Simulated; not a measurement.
# Cu_Si in SiO2 (P3_121), charge +1

How does the lattice of SiO2 (P3_121) respond to Cu_Si at charge +1, and which states lie at the filling edge? The model is a cell of 72 host atoms with 1 Si taken out and 1 Cu put in.

Calculated with an electronic-structure code; plane-wave PAW DFT, r2SCAN; relaxation and single points of a defect supercell at fixed charge in a uniform background.

### 1. The starting structure

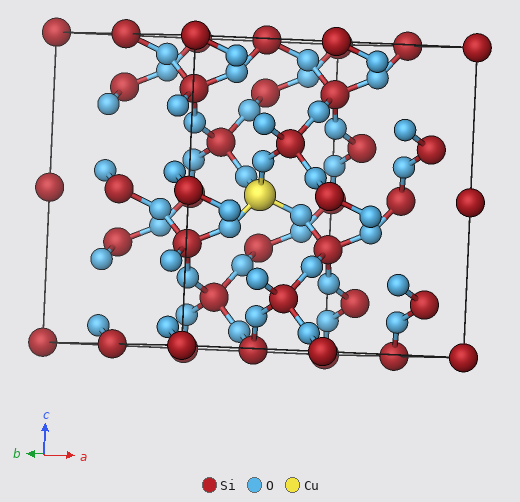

Start, viewed slightly off an axis; silicon red, oxygen blue, copper yellow. Bonds to atoms that aren't drawn are left out. Some periodic images of atoms are drawn too.

The cell holds 72 atoms: 23 Si, 48 O and 1 Cu. Cell: a = 9.842 Å, b = 9.842 Å, c = 10.833 Å, α = 90.0°, β = 90.0°, γ = 120.0°. It derives from SiO2 (space group P3_121). Nearest the centre at fractional (0.266, 0.266, 0.500): Cu10 at 0.00 Å, O9 at 1.61 Å, O14 at 1.61 Å, O16 at 1.62 Å, O4 at 1.62 Å, Si30 at 3.06 Å, Si38 at 3.06 Å, Si12 at 3.06 Å. The cell carries charge +1.

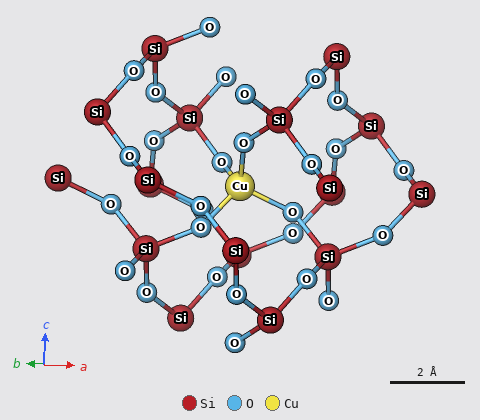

The atoms within 5 Å of the centre.

Known beforehand: the electronic dielectric constant, (2.49, 2.49, 2.52), and the static one, (4.64, 4.64, 4.86), computed on the host (DFPT, PBEsol, on the r2SCAN cell), and a cell off the functional's own equilibrium shifts the ionic part.

The cell's shortest repeat is 9.8 Å.

The run is spin-polarised, with the moment locked to 4 μB.

### 2. Relaxing the atoms, r2SCAN

Random displacements of about 0.05 Å break the site symmetry at the start, so that the relaxation can reach a distorted minimum if there is one. Forces are taken at one point at (¼, ¼, ¼). The cell holds 1 electron fewer than the neutral one, with a uniform background that keeps it neutral on the whole. The moment is locked at 4 μB to get this spin state; other moments, where tried, are runs of their own.

qp1_M4.relax/input.yaml

```yaml
crystal:
  lattice:
    - [9.84220413, 0.0, 0.0]
    - [-4.92110207, 8.52359881, 0.0]
    - [0.0, 0.0, 10.83306953]
  atoms:
    - { symbol: Si, position: [0.26551436, 0.26551436, 0.0] }
    - { symbol: Si, position: [0.0, 0.23448564, 0.33333333] }
    - { symbol: Si, position: [0.23448564, 0.0, 0.16666667] }
    - { symbol: O, position: [0.13451903, 0.2066065, 0.39229212] }
    - { symbol: O, position: [0.2933935, 0.42791253, 0.05895878] }
    - { symbol: O, position: [0.07208747, 0.36548097, 0.22562545] }
    - { symbol: O, position: [0.2066065, 0.13451903, 0.10770788] }
    - { symbol: O, position: [0.36548097, 0.07208747, 0.27437455] }
    - { symbol: O, position: [0.42791253, 0.2933935, 0.44104122] }
    - { symbol: Cu, position: [0.26551436, 0.26551436, 0.5], spin: 4.0 }
    - { symbol: Si, position: [0.0, 0.23448564, 0.83333333] }
    - { symbol: Si, position: [0.23448564, 0.0, 0.66666667] }
    - { symbol: O, position: [0.13451903, 0.2066065, 0.89229212] }
    - { symbol: O, position: [0.2933935, 0.42791253, 0.55895878] }
    - { symbol: O, position: [0.07208747, 0.36548097, 0.72562545] }
    - { symbol: O, position: [0.2066065, 0.13451903, 0.60770788] }
    - { symbol: O, position: [0.36548097, 0.07208747, 0.77437455] }
    - { symbol: O, position: [0.42791253, 0.2933935, 0.94104122] }
    - { symbol: Si, position: [0.26551436, 0.76551436, 0.0] }
    - { symbol: Si, position: [0.0, 0.73448564, 0.33333333] }
    - { symbol: Si, position: [0.23448564, 0.5, 0.16666667] }
    - { symbol: O, position: [0.13451903, 0.7066065, 0.39229212] }
    - { symbol: O, position: [0.2933935, 0.92791253, 0.05895878] }
    - { symbol: O, position: [0.07208747, 0.86548097, 0.22562545] }
    - { symbol: O, position: [0.2066065, 0.63451903, 0.10770788] }
    - { symbol: O, position: [0.36548097, 0.57208747, 0.27437455] }
    - { symbol: O, position: [0.42791253, 0.7933935, 0.44104122] }
    - { symbol: Si, position: [0.26551436, 0.76551436, 0.5] }
    - { symbol: Si, position: [0.0, 0.73448564, 0.83333333] }
    - { symbol: Si, position: [0.23448564, 0.5, 0.66666667] }
    - { symbol: O, position: [0.13451903, 0.7066065, 0.89229212] }
    - { symbol: O, position: [0.2933935, 0.92791253, 0.55895878] }
    - { symbol: O, position: [0.07208747, 0.86548097, 0.72562545] }
    - { symbol: O, position: [0.2066065, 0.63451903, 0.60770788] }
    - { symbol: O, position: [0.36548097, 0.57208747, 0.77437455] }
    - { symbol: O, position: [0.42791253, 0.7933935, 0.94104122] }
    - { symbol: Si, position: [0.76551436, 0.26551436, 0.0] }
    - { symbol: Si, position: [0.5, 0.23448564, 0.33333333] }
    - { symbol: Si, position: [0.73448564, 0.0, 0.16666667] }
    - { symbol: O, position: [0.63451903, 0.2066065, 0.39229212] }
    - { symbol: O, position: [0.7933935, 0.42791253, 0.05895878] }
    - { symbol: O, position: [0.57208747, 0.36548097, 0.22562545] }
    - { symbol: O, position: [0.7066065, 0.13451903, 0.10770788] }
    - { symbol: O, position: [0.86548097, 0.07208747, 0.27437455] }
    - { symbol: O, position: [0.92791253, 0.2933935, 0.44104122] }
    - { symbol: Si, position: [0.76551436, 0.26551436, 0.5] }
    - { symbol: Si, position: [0.5, 0.23448564, 0.83333333] }
    - { symbol: Si, position: [0.73448564, 0.0, 0.66666667] }
    - { symbol: O, position: [0.63451903, 0.2066065, 0.89229212] }
    - { symbol: O, position: [0.7933935, 0.42791253, 0.55895878] }
    - { symbol: O, position: [0.57208747, 0.36548097, 0.72562545] }
    - { symbol: O, position: [0.7066065, 0.13451903, 0.60770788] }
    - { symbol: O, position: [0.86548097, 0.07208747, 0.77437455] }
    - { symbol: O, position: [0.92791253, 0.2933935, 0.94104122] }
    - { symbol: Si, position: [0.76551436, 0.76551436, 0.0] }
    - { symbol: Si, position: [0.5, 0.73448564, 0.33333333] }
    - { symbol: Si, position: [0.73448564, 0.5, 0.16666667] }
    - { symbol: O, position: [0.63451903, 0.7066065, 0.39229212] }
    - { symbol: O, position: [0.7933935, 0.92791253, 0.05895878] }
    - { symbol: O, position: [0.57208747, 0.86548097, 0.22562545] }
    - { symbol: O, position: [0.7066065, 0.63451903, 0.10770788] }
    - { symbol: O, position: [0.86548097, 0.57208747, 0.27437455] }
    - { symbol: O, position: [0.92791253, 0.7933935, 0.44104122] }
    - { symbol: Si, position: [0.76551436, 0.76551436, 0.5] }
    - { symbol: Si, position: [0.5, 0.73448564, 0.83333333] }
    - { symbol: Si, position: [0.73448564, 0.5, 0.66666667] }
    - { symbol: O, position: [0.63451903, 0.7066065, 0.89229212] }
    - { symbol: O, position: [0.7933935, 0.92791253, 0.55895878] }
    - { symbol: O, position: [0.57208747, 0.86548097, 0.72562545] }
    - { symbol: O, position: [0.7066065, 0.63451903, 0.60770788] }
    - { symbol: O, position: [0.86548097, 0.57208747, 0.77437455] }
    - { symbol: O, position: [0.92791253, 0.7933935, 0.94104122] }
  host:
    repeats: [2, 2, 2]
    atoms:
      - { symbol: Si, position: [0.53102872, 0.53102872, 0.0] }
      - { symbol: Si, position: [0.0, 0.46897128, 0.66666667] }
      # ... 7 more atoms of the perfect host
total_charge: 1
basis:
  ecutwfc: 500
  xc_grid: 2
hamiltonian:
  xc: r2scan
  pseudopotentials: { kind: paw, paw: { folder: soft_1 } }
kpoints:
  mp_grid: { grid: [1, 1, 1], shift: [0.25, 0.25, 0.25] }
magnetization:
  spin_polarized: true
  initial_magnetization: 4
  spin_locking: { lock_magnetization: hard }
scf:
  occupations: { method: fixed }
  max_iter: 60
output:
  forces: true
  charged_corrections:
    epsilon: [2.49, 2.49, 2.52]
    static_epsilon: [4.64, 4.64, 4.86]
    defect_position: [0.265514, 0.265514, 0.5]
relax:
  f_tol: 0.02
  max_steps: 80
  random_displacement: { amplitude: 0.05, seed: 3186 }
checkpoint:
  write: "../qp1_M4.relax.run"
  compress: false
  write_wavefunctions: true
  write_every: 100000
```

Launch:

```
$ dft run input.yaml --threads 4 --pin off --max-ram 15073MiB --backend cpu --events-out ev --progress --plain --runs-dir out
```

Numbers of over 12 decimals in the logs are rounded to 6 here.

Output:

```text
[... repeated set-up lines and file paths are left out, and long positions are rounded to six places ...]
Warning: This run holds its total moment fixed (magnetization.spin_locking.lock_magnetization: hard) and mixes its density by anderson or broyden (scf.mixing.algorithm, typed or taken by auto). [...]
Engine: dft, aarch64-unknown-linux-gnu
Pseudopotentials: kind: paw
Pseudopotential: Si, paw, valence charge 4, recommended cutoff 500 eV (meta_gga), soft_1/Si.paw
Pseudopotential: O, paw, valence charge 6, recommended cutoff 500 eV (meta_gga), soft_1/O.paw
Pseudopotential: Cu, paw, valence charge 19, recommended cutoff 500 eV (meta_gga), soft_1/Cu.paw
Functional definition: r2SCAN
  parameter k0 = 0.174
  parameter k1 = 0.065
  parameter a1 = 4.9479
  exchange = r2scan_x(k0 = k0, k1 = k1, a1 = a1)
  correlation = r2scan_c
Crystal: 72 atoms, lattice volume = 908.797 Å³
Basis set: ecut = 500 eV, 23025 PW (Γ), exchange–correlation on 144×144×160 points (8 copies of the dense FFT grid, shifted against one another)
Bands: 273, of which v1, the nominal top of the filled ones, is band 199 counted from 1 (198 counted from 0)
Symmetry: 1 space group operations
k-points: 1
Non-local potential: Si, projectors of the file, l = 0: 2, l = 1: 2, l = 2: 1
Non-local potential: O, projectors of the file, l = 0: 2, l = 1: 2, l = 2: 1
Non-local potential: Cu, projectors of the file, l = 0: 3, l = 1: 2, l = 2: 3, l = 3: 1
PAW form: soft (Blöchl's): semilocal exchange-correlation on the pseudo side does not see the compensation charge
PAW frozen core: Si, regenerated for the run's functional (the file was generated under x = pbe(κ = 0.804, μ = 0.219515), c = pbe(β = 0.066725))
PAW frozen core: O, regenerated for the run's functional (the file was generated under x = pbe(κ = 0.804, μ = 0.219515), c = pbe(β = 0.066725))
PAW frozen core: Cu, regenerated for the run's functional (the file was generated under x = pbe(κ = 0.804, μ = 0.219515), c = pbe(β = 0.066725))
PAW one-centre angular grid: Si, 302 points (default); XC on 160 Gauss nodes
PAW one-centre angular grid: O, 302 points (default); XC on 160 Gauss nodes
PAW one-centre angular grid: Cu, 590 points (default); XC on 160 Gauss nodes
Initial density: superposition of atomic densities (chi_scale 0.1, normalization cell, long waves kept (reshape's long-wave potential 0.45 eV rms))
Starting moments: Σ|m| = 4 μB on 1 of 72 sites
Initial wavefunctions: pseudopotential atomic-orbital guess
Functional: x = r2scan, c = r2scan; τ floored in thin density (d = 2e-4 eV/Å³)
SCF iter   1: F=—  HF=-48730.813994 eV  |F-HF|=—  |Δ(HF+E_count)|=         —  Δρ=1.17e-1 (↑7.71e-2 ↓1.17e-1)  dr2=2.12e2  dr2_τ=4.12e0  dr2_m=3.86e1  M=4.000 μB ∫|m|=4.184 μB  β_m=1.20  ethr=3.10e-3  ⟨swp⟩=5.0  Hψ=2023  notcnv=0  defer=138
preconditioner: auto → Resta (q_TF=auto, 2.378 Å⁻¹)  ε∞=2.7  [insulator: Δε(μ)=0.043 eV  Ē_g=18.876 eV  n_scr=212 (ndim 8)  ℏωp=24.3 eV  f_vac=0.008  ε∞_Penn≈2.7]
spin=Collinear: Resta preconditioning applied to the charge; magnetization (m = ρ↑ − ρ↓) channel mixes plain (no charge-response kernel on spin).
SCF iter   2: F=—  HF=-48693.756661 eV  |F-HF|=—  |Δ(HF+E_count)|=    3.71e1  Δρ=1.08e-1 (↑4.18e-2 ↓1.08e-1)  dr2=8.05e1  dr2_τ=6.79e-1  dr2_m=3.42e1  M=4.000 μB ∫|m|=4.848 μB  β_m=1.20  ethr=3.10e-3  ⟨swp⟩=4.0  Hψ=986  notcnv=0  defer=141  κ⁻¹=1.0e0(r=1)
SCF iter   3: F=—  HF=-48700.152814 eV  |F-HF|=—  |Δ(HF+E_count)|=    6.40e0  Δρ=3.72e-2 (↑2.63e-2 ↓3.72e-2)  dr2=2.31e1  dr2_τ=3.51e-1  dr2_m=2.90e0  M=4.000 μB ∫|m|=4.442 μB  β_m=1.20  ethr=3.10e-3  ⟨swp⟩=4.0  Hψ=1192  notcnv=0  defer=141  κ⁻¹=7.7e-2(r=2)
SCF iter   4: F=—  HF=-48698.066588 eV  |F-HF|=—  |Δ(HF+E_count)|=    2.09e0  Δρ=1.65e-2 (↑1.65e-2 ↓1.57e-2)  dr2=6.22e0  dr2_τ=1.09e-1  dr2_m=1.09e-1  M=4.000 μB ∫|m|=4.247 μB  β_m=1.20  ethr=3.10e-3  ⟨swp⟩=2.5  Hψ=919  notcnv=0  defer=143  κ⁻¹=2.0e-2(r=3)
SCF iter   5: F=—  HF=-48700.523494 eV  |F-HF|=—  |Δ(HF+E_count)|=    2.46e0  Δρ=1.47e-2 (↑1.02e-2 ↓1.47e-2)  dr2=3.25e0  dr2_τ=7.19e-2  dr2_m=2.02e-1  M=4.000 μB ∫|m|=4.251 μB  β_m=1.20  ethr=1.56e-3  ⟨swp⟩=2.5  Hψ=968  notcnv=0  defer=142  κ⁻¹=3.3e-3(r=4)
SCF iter   6: F=—  HF=-48700.981826 eV  |F-HF|=—  |Δ(HF+E_count)|=   4.58e-1  Δρ=1.17e-2 (↑8.16e-3 ↓1.17e-2)  dr2=1.65e0  dr2_τ=2.90e-2  dr2_m=1.76e-1  M=4.000 μB ∫|m|=4.276 μB  β_m=1.20  ethr=8.17e-4  ⟨swp⟩=3.0  Hψ=615  notcnv=0  defer=142  κ⁻¹=1.9e-3(r=5)
SCF iter   7: F=—  HF=-48701.482363 eV  |F-HF|=—  |Δ(HF+E_count)|=   5.01e-1  Δρ=4.85e-3 (↑4.12e-3 ↓4.85e-3)  dr2=4.23e-1  dr2_τ=9.25e-3  dr2_m=1.57e-2  M=4.000 μB ∫|m|=4.251 μB  β_m=1.20  ethr=4.14e-4  ⟨swp⟩=2.0  Hψ=769  notcnv=0  defer=142  κ⁻¹=5.4e-4(r=6)
SCF iter   8: F=—  HF=-48701.569825 eV  |F-HF|=—  |Δ(HF+E_count)|=   8.75e-2  Δρ=3.92e-3 (↑1.12e-3 ↓3.92e-3)  dr2=1.84e-1  dr2_τ=1.49e-3  dr2_m=2.48e-2  M=4.000 μB ∫|m|=4.228 μB  β_m=1.20  ethr=1.06e-4  ⟨swp⟩=3.0  Hψ=807  notcnv=0  defer=144  κ⁻¹=1.5e-4(r=7)
SCF iter   9: F=—  HF=-48701.570039 eV  |F-HF|=—  |Δ(HF+E_count)|=   2.14e-4  Δρ=2.00e-3 (↑6.92e-4 ↓2.00e-3)  dr2=6.88e-2  dr2_τ=1.06e-3  dr2_m=8.32e-3  M=4.000 μB ∫|m|=4.206 μB  β_m=1.20  ethr=4.63e-5  ⟨swp⟩=3.0  Hψ=509  notcnv=0  defer=144  κ⁻¹=6.6e-5(r=8)
[...]
relax step   8: F+E_penalty+E_count = -48706.19098826 eV  Δ(F+E_penalty+E_count) = -3.860e-4 eV  max|allowed force component| = 1.074e-2 eV/Å  Δτ_max = 0.0050 Å  (11 SCF iters, accepted)
NSCF: frozen V_eff on 1 k-points
the band table was solved once a step of the walk had ended and its energy, with any forces and stress, was formed, with the checks that follow a solve (2942 applications of the Hamiltonian). They found nothing against the state; [...]
iter 1 solved again at ethr=7.47e-12 eV; its pass at ethr=3.10e-3 eV (dr2=2.97e-8 eV) is discarded
SCF iter   1: F=—  HF=-48706.190988 eV  |F-HF|=—  |Δ(HF+E_count)|=         —  Δρ=1.36e-6 (↑8.89e-7 ↓1.36e-6)  dr2=2.96e-8  dr2_τ=5.90e-10  dr2_m=1.98e-9  M=4.000 μB ∫|m|=4.288 μB  β_m=1.20  ethr=7.47e-12  ⟨swp⟩=1.0  Hψ=1516  notcnv=0
SCF iter   2: F=-48706.190988 eV  HF=-48706.190988 eV  |F-HF|=1.01e-8  |Δ(HF+E_count)|=   6.92e-9  Δρ=1.02e-6 (↑7.34e-7 ↓1.02e-6)  dr2=1.33e-8  dr2_τ=2.90e-10  dr2_m=1.98e-9  M=4.000 μB ∫|m|=4.288 μB  ethr=7.44e-12  ⟨swp⟩=3.0  Hψ=1142  notcnv=0
SCF 9 converged in 2 iterations: F = -48706.190988 eV  dr2 = 1.33e-8
NSCF: frozen V_eff on 1 k-points
the band table was solved once a step of the walk had ended and its energy, with any forces and stress, was formed, with the checks that follow a solve (1891 applications of the Hamiltonian). They found nothing against the state; [...]
SCF converged after 2 iterations
Stability not checked: this state was not tested for a lower state beside it, because the mixer in use, unlike msr1, does not test its closes by its own steps (another_mixer; see scf.mixing.algorithm and scf.lower_state_search)
Magnetization: 4.0000 μB (201.0000 up, 197.0000 down)
Absolute magnetization: 4.2936 μB (∫|ρ↑−ρ↓|, with the PAW one-centre terms)
Spin contamination: 0.0182 ħ² per cell (⟨S²⟩ above its minimum at these occupations)
Per-site moments (μB) at R_I (Å): [(-9.172272882785603e-5, 0.665663), (-0.000411253, 0.661137), (-0.000152995, 0.663873), [... 69 left out ...]
Free energy (F): -48706.190988 eV
Harris-Foulkes:  -48706.190988 eV  (|F-HF|=1.01e-8)
Internal energy: -48706.190988 eV  (E = F + TS)
E sigma→0 (E₀):  -48706.190988 eV
Fermi energy:    2.068441 (↑ 2.049473, ↓ 2.068441) eV
--- Per-component energies (eV) ---
  E_band       = -2586.597831
  E_kinetic    = 9576.485510
  E_local      = -30807.400818  (includes V_loc(G=0)·N_el)
  E_nonlocal   = 3839.869056
  E_hartree    = 11825.813134
  E_xc         = -4716.148440
  E_vxc        = -6241.653265  (∫ρ·V_xc dr)
  E_paw        = -21685.776686  (= ΣΔE_a)
  E_vpaw       = -2997.414260  (= ΣTr[D̂ρ^β])
  E_aug_tail   = 0.013969  (compensation charges beyond the density's cutoff)
  E_vtau       = 391.870665  (kinetic-family band-sum trace: ∫τ·v_τ [+ j·A + Jᵃ·Aᵃ] dr)
  E_ewald      = -16735.454472
  E_core_change = -3.592242  (= ΣΔE_core)
  E_smearing   = -0.000000  (= −TS)
  E_closure    = -0.000000  (closes the sum)
  E_deformation_potential = 11.863311  (in the stress; not in F)
  Σ components = -48706.190988   (vs F -48706.190988, Δ=0.00e0)
--- Forces (eV/Å), atoms counted from 1 ---
  atom   1  Si     0.00200901    -0.00191637    -0.00325941
  atom   2  Si    -0.00264761     0.00103290     0.00154394
  [... 1 atom left out ...]
  atom   4  O      0.00544834    -0.00340532    -0.00227484
  [... 4 atoms left out ...]
  atom   9  O      0.00352043    -0.00106604    -0.00679613
  atom  10  Cu    -0.00347088    -0.00569438     0.00056897
  [... 1 atom left out ...]
  atom  12  Si     0.00660172     0.00148706    -0.00114861
  [... 1 atom left out ...]
  atom  14  O     -0.00111445     0.00675399     0.00437833
  [... 1 atom left out ...]
  atom  16  O     -0.00092807    -0.00199454     0.00142877
  [... 13 atoms left out ...]
  atom  30  Si    -0.00217519     0.00272851     0.00085042
  [... 1 atom left out ...]
  atom  32  O     -0.00126810    -0.00126146     0.00189033
  [... 5 atoms left out ...]
  atom  38  Si     0.00164413     0.00056870     0.00658928
  [... 34 atoms left out ...]
  max |Σ_I F_I| component: 9.63e-4 eV/Å
--- Charged-cell corrections in eV (Makov–Payne, q = +1.000 e, ε = [4.640, 4.640, 4.860]) ---
  F (periodic)     = -48706.190988  (uncorrected; the corrections below are reported, never added to it)
  E_corr1          = +0.447975  (monopole, q²α_M/2ε̄L, of the cell on which ε is isotropic)
  F Makov-Payne    = -48705.743014  (F + E_corr1; no measured alignment; for a localised charge, not one spread in a band: unchecked)
  no potential alignment in this run, which stands beside a crystal: run the host's input off dft write-host-input, and read the two finished runs by dft place-levels (neither reads a slab, a wire or a sheet, whose cell leaves a vacuum)
--- Band table (eV) ---
  k-point 0 ↑: bands = ["-116.6464", "-72.4623", "-72.4322", "-72.2502", [... 265 left out ...] "14.9913", "15.0502", "15.0856", "15.1220"]
  k-point 0 ↓: bands = ["-114.6336", "-70.4536", "-70.4485", "-70.3540", [... 265 left out ...] "15.0593", "15.0849", "15.1231", "15.1472"]
--- Relaxed structure (8 steps of the walk, 8 accepted, 0 SCFs on fresh bases) ---
  F+E_penalty+E_count = -48706.19098826 eV   max|allowed force component| = 1.074e-2 eV/Å
  atoms:
    - { symbol: Si, position: [0.269742, 0.270086, 9.588982587940117e-5] }
    - { symbol: Si, position: [-0.003578, 0.232092, 0.327078] }
    [... 1 atom left out ...]
    - { symbol: O, position: [0.135636, 0.197040, 0.372705] }
    [... 4 atoms left out ...]
    - { symbol: O, position: [0.454709, 0.293749, 0.450419] }
    - { symbol: Cu, position: [0.269348, 0.269502, 0.499788] }
    [... 1 atom left out ...]
    - { symbol: Si, position: [0.231426, -0.002730, 0.672950] }
    [... 1 atom left out ...]
    - { symbol: O, position: [0.294024, 0.454954, 0.549854] }
    [... 1 atom left out ...]
    - { symbol: O, position: [0.196599, 0.136751, 0.627707] }
    [... 13 atoms left out ...]
    - { symbol: Si, position: [0.229294, 0.509130, 0.671075] }
    [... 1 atom left out ...]
    - { symbol: O, position: [0.290711, 0.936184, 0.557558] }
    [... 5 atoms left out ...]
    - { symbol: Si, position: [0.508854, 0.229430, 0.328989] }
    [... 34 atoms left out ...]
```

Run time: 5.9 min. Hardware: 4 threads of Arm Neoverse V2, shared host; peak memory 3.7 GiB.

Step by step:

```tsv
step	energy less that of the first step (eV)	largest force component (eV/Å)
1	0.0000	8.1503
2	-2.6295	4.1379
3	-4.5269	0.8596
4	-4.5889	0.2230
5	-4.6050	0.1736
6	-4.6127	0.0623
7	-4.6137	0.0268
8	-4.6141	0.0107
```

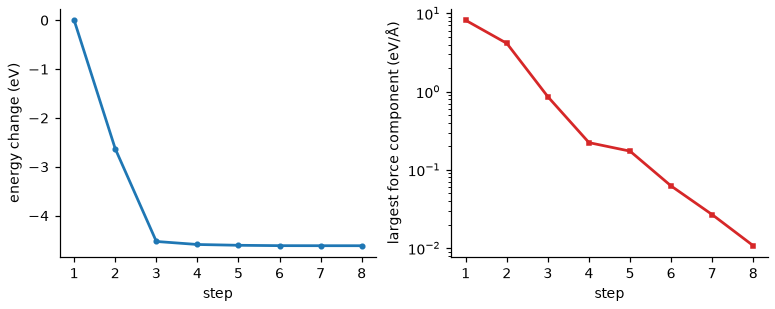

Energy and largest force along the relaxation.

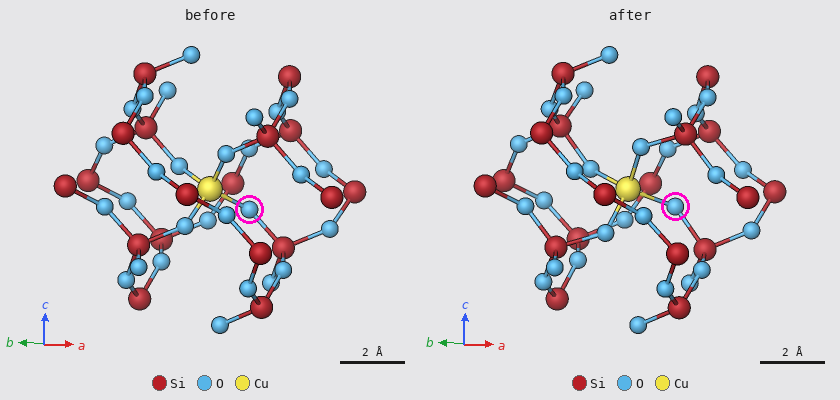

Before and after: the atoms that start within 5 Å of the centre. O9, which moves most, is ringed if it is among them.

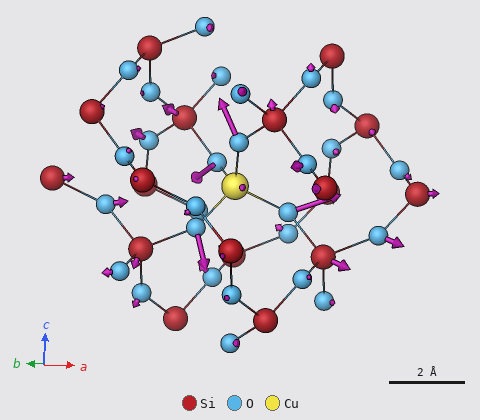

Displacements in the relaxation from the typed sites near the centre, exaggerated, the mean shift taken out; the longest in the cell stands for 0.28 Å.

The atoms that moved most (Å, from the sites as typed, ahead of the random displacement, the mean shift of all atoms taken out):

```tsv
atom	dx	dy	dz	length
O9	0.264	0.000	0.101	0.283
O14	-0.125	0.228	-0.099	0.278
O16	-0.107	0.016	0.216	0.242
O4	0.060	-0.084	-0.212	0.236
Si38	0.114	-0.046	-0.047	0.132
Si30	-0.094	0.075	0.047	0.129
O40	0.115	-0.033	-0.043	0.127
O34	-0.083	0.081	0.042	0.123
```

The largest force component ends at 0.0107 eV/Å, within the tolerance of 0.02 eV/Å. The energy fell by 4.61 eV, counted from the randomly displaced start.

Neighbours of Cu10 at the end:

```tsv
atom	distance (Å)
O4	1.788
O16	1.790
O9	1.799
O14	1.800
Si12	3.136
Si2	3.141
Si38	3.173
Si30	3.177
```

(Part 1 of 2 ends here.)

[Logs are printed without paths, hosts, clocks, repeated set-up lines and the standing remarks that a program may print on its own settings, such as how far it seeks lower states.]

[Hosts, paths, dates, database ids (printed as entryN), source tags and the programs' standing remarks are cut or masked in the printed files.]

[A defect's name tells the site on which it was built; relaxed atoms can leave that site.]

[For some hosts the program warned that the k-mesh of the response run may be too coarse for force constants and the static dielectric constant; such warnings are not shown here.]
